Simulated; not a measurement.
**Energy of Rh along a strain of the cell**

System: Rh (P6₃/mmc, 4 atoms in the cell).
Method: DFT LDA, scalar-relativistic, plane waves, PAW, PAW set soft_1, no spin polarisation.

The 7 runs differ only in the geometry, by a strain of the cell at fixed fractional positions. Against run 4, the strain is εzz = η. The structure derives from a Materials Project entry.

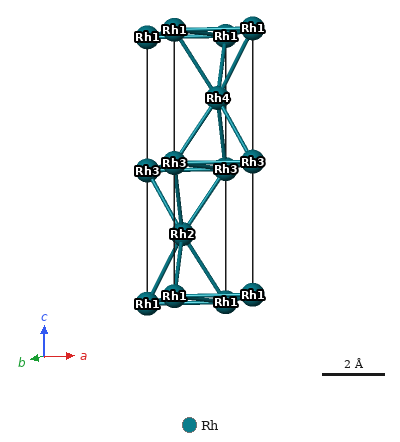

Figure 1. The structure of run 4 (ball-and-stick view of the cell of the calculation, seen at an oblique angle; atoms are numbered from 1 in the order of the input). An atom can appear more than once, as a periodic image.

**Input of run 4**
```yaml
crystal:
  lattice:
    - [2.5775, 0.0, 0.0]
    - [-1.28875, 2.2321804783, 0.0]
    - [0.0, 0.0, 8.6668814394]
  atoms:
    - { symbol: Rh, position: [0.0, 0.0, 0.0] }
    - { symbol: Rh, position: [0.3333333333, 0.6666666667, 0.25] }
    - { symbol: Rh, position: [0.0, 0.0, 0.5] }
    - { symbol: Rh, position: [0.6666666667, 0.3333333333, 0.75] }
basis:
  ecutwfc: 420
kpoints:
  mp_grid: { grid: [18, 18, 6] }
hamiltonian:
  xc: lda
  pseudopotentials: { kind: paw, paw: { folder: soft_1 } }
scf:
  occupations: { method: gaussian, width: 0.15 }
output:
  forces: true
  stress: true
  eigenvalues: true
```

Command:
```bash
dft run input.yaml --threads 2 --pin off --max-ram 4096MiB --backend cpu --events-out ev --progress --plain --runs-dir out
```

Lattice vectors (Å) and fractional positions of run 4:
```
   2.577500    0.000000    0.000000
  -1.288750    2.232180    0.000000
   0.000000    0.000000    8.666881
Rh  0.000000  0.000000  0.000000
Rh  0.333333  0.666667  0.250000
Rh  0.000000  0.000000  0.500000
Rh  0.666667  0.333333  0.750000
```

Run 2 differs from it as follows:
```diff
-    - [0.0, 0.0, 8.6668814394]
+    - [0.0, 0.0, 8.2046]
```

**Results, with one run withheld**

```tsv
run	strain parameter η (%)	free energy per atom, from the lowest run given (meV)	pressure (GPa)
1	−8.0004	306.41	67.34
2	−5.3339	?	?
3	−2.6663	56.36	34.80
4	0.0000	8.75	22.92
5	2.6667	0.00	13.35
6	5.3332	22.14	5.71
7	7.9996	68.07	−0.35
```

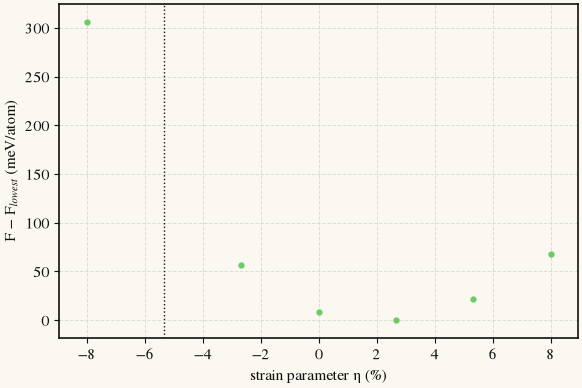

Figure 2. Free energy per atom of the runs given; the dotted line marks run 2.

What should run 2 give?

A cubic polynomial in the coordinate, fitted to the 6 runs given, misses them by at most 0.38 meV per atom. With x = η − 0.8888, it reads F = 1.5562 − 5.3393 x + 2.5939 x² − 0.074577 x³ (meV per atom). At run 2 it gives 153.19 meV per atom, and the run itself gives 152.02. The fit has its minimum at η = 1.9683 %. The fit misses that run by 1.17 meV per atom.

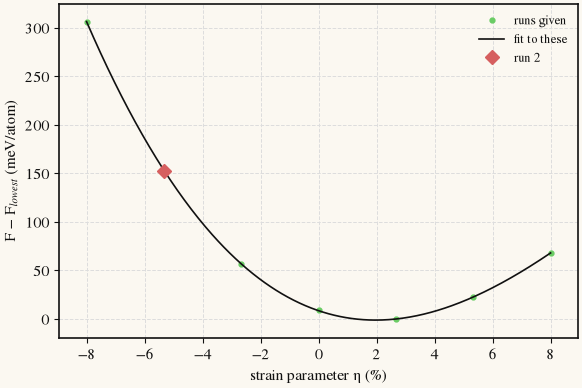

Figure 3. The fit and the withheld run.

**Output, shortened to warnings, some set-up lines, iterations and results (run 2)**
```
Warning: [file] the record states the generating functional pbe (its physics header spells it `PBE`), which answers neither for hamiltonian.xc's functional nor for the lda family's — results may be inconsistent (PPs are generated against a specific XC)
Basis set: ecut = 420 eV, 957 PW (Γ)
Symmetry: 24 space group operations
k-points: 148 of 1944
Initial density: superposition of atomic densities (chi_scale 0.1, normalization cell)
[...]
SCF iter   1: F=—  HF=-25115.959760 eV  |F-HF|=—  |Δ(HF+E_count)|=         —  Δρ=1.23e-1  dr2=5.99e0  ethr=3.10e-3  ⟨swp⟩=5.7  Hψ=20528  notcnv=0  defer=4
SCF iter   2: F=—  HF=-25114.262099 eV  |F-HF|=—  |Δ(HF+E_count)|=    1.70e0  Δρ=5.80e-2  dr2=1.24e0  ethr=3.10e-3  ⟨swp⟩=2.0  Hψ=10623  notcnv=0  defer=108
SCF iter   3: F=—  HF=-25113.870722 eV  |F-HF|=—  |Δ(HF+E_count)|=   3.91e-1  Δρ=1.03e-2  dr2=1.90e-2  ethr=1.82e-3  ⟨swp⟩=2.0  Hψ=9477  notcnv=0  defer=108
SCF iter   4: F=—  HF=-25113.870062 eV  |F-HF|=—  |Δ(HF+E_count)|=   6.61e-4  Δρ=1.02e-3  dr2=3.48e-4  ethr=2.79e-5  ⟨swp⟩=2.1  Hψ=11327  notcnv=0  defer=107
SCF iter   5: F=—  HF=-25113.870000 eV  |F-HF|=—  |Δ(HF+E_count)|=   6.17e-5  Δρ=2.34e-4  dr2=1.32e-5  ethr=5.11e-7  ⟨swp⟩=2.2  Hψ=9370  notcnv=0  defer=107
SCF iter   6: F=—  HF=-25113.869998 eV  |F-HF|=—  |Δ(HF+E_count)|=   2.36e-6  Δρ=4.53e-5  dr2=7.06e-7  ethr=1.94e-8  ⟨swp⟩=2.5  Hψ=10586  notcnv=0  defer=107
SCF iter   7: F=-25113.869998 eV  HF=-25113.869998 eV  |F-HF|=2.13e-8  |Δ(HF+E_count)|=   1.24e-7  Δρ=1.14e-5  dr2=4.06e-8  ethr=1.47e-10  ⟨swp⟩=7.8  Hψ=23021  notcnv=0
SCF 1 converged in 7 iterations: F = -25113.869998 eV  dr2 = 4.06e-8
SCF converged after 7 iterations
Free energy (F): -25113.869998 eV
Harris-Foulkes:  -25113.869998 eV  (|F-HF|=2.13e-8)
Internal energy: -25113.820967 eV  (E = F + TS)
E sigma→0 (E₀):  -25113.845482 eV
Entropy (-TS):   -0.049030 eV (-12.258 meV/atom)
Fermi energy:    26.881112 eV
--- Per-component energies (eV) ---
  E_band       = -78.817436
  E_kinetic    = 2180.850309
  E_local      = -5162.180921  (includes V_loc(G=0)·N_el)
  E_nonlocal   = 1218.337289
  E_hartree    = 1943.460747
  E_xc         = -813.868419
  E_vxc        = -1026.074781  (∫ρ·V_xc dr)
  E_paw        = -13925.410595  (= ΣΔE_a)
  E_vpaw       = -1176.661373  (= ΣTr[D̂ρ^β])
  E_aug_tail   = 0.000167  (compensation charges beyond the density's cutoff)
  E_ewald      = -10557.499471
  E_core_change = 2.489928  (= ΣΔE_core)
  E_smearing   = -0.049030  (= −TS)
  E_closure    = -0.000000  (closes the sum)
  Σ components = -25113.869998   (vs F -25113.869998, Δ=0.00e0)
--- Forces (eV/Å), atoms counted from 1 ---
  atom   1  Rh    -0.00000000    -0.00000000     0.00000000
  atom   2  Rh    -0.00000000    -0.00000000     0.00000000
  atom   3  Rh     0.00000000     0.00000000     0.00000000
  atom   4  Rh     0.00000000     0.00000000     0.00000000
  max |Σ_I F_I| component: 4.63e-18 eV/Å
--- Stress (GPa, compression-positive) ---
       44.494918      -0.000000       0.000000
        0.000000      44.494918       0.000000
        0.000000       0.000000      59.310131
  P = ⅓ Tr σ = 49.4333 GPa (494.333 kbar)
```

The program warns: the PAW datasets were made with another functional.

Timing: 7 timed runs behind this (LDA single point; inputs of 4 atoms) took 11 to 13 s of wall time each (median 12 s), on 2 threads of Arm Neoverse N1. The hosts were shared, and the program was a development build.
